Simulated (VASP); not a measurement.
# HfSi: electron bands

HfSi in the orthorhombic space group Pnma, with a = 6.796 Å, b = 3.721 Å and c = 5.152 Å. The plot shows bands taken from a PBEsol calculation by VASP (5 × 8 × 6 k-points). Dots are the computed points. Zero is the Fermi level.

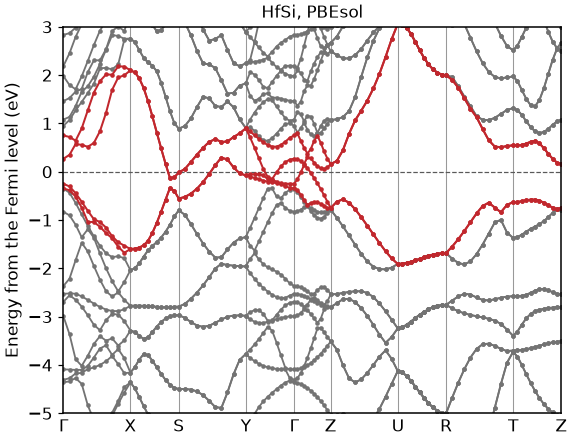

Four bands cross the Fermi level on these lines, so there is no gap. The lowest of them runs from −1.91 eV at U to 0.29 eV between Y and S (about 36 % of the way from Y). Another, higher up, runs from −0.15 eV between Γ and Y (about 45 % of the way from Γ) to 3.06 eV at U. Spin–orbit coupling is left out; with Hf in the crystal it would split and shift some of these bands, gaps included.

Run time: 38 s on 8 MPI ranks of Intel Xeon Platinum 8488C (Sapphire Rapids), shared host (VASP, SCF and bands, PBEsol, HfSi, 8 atoms, k-mesh 5×8×6, cutoff 400 eV).
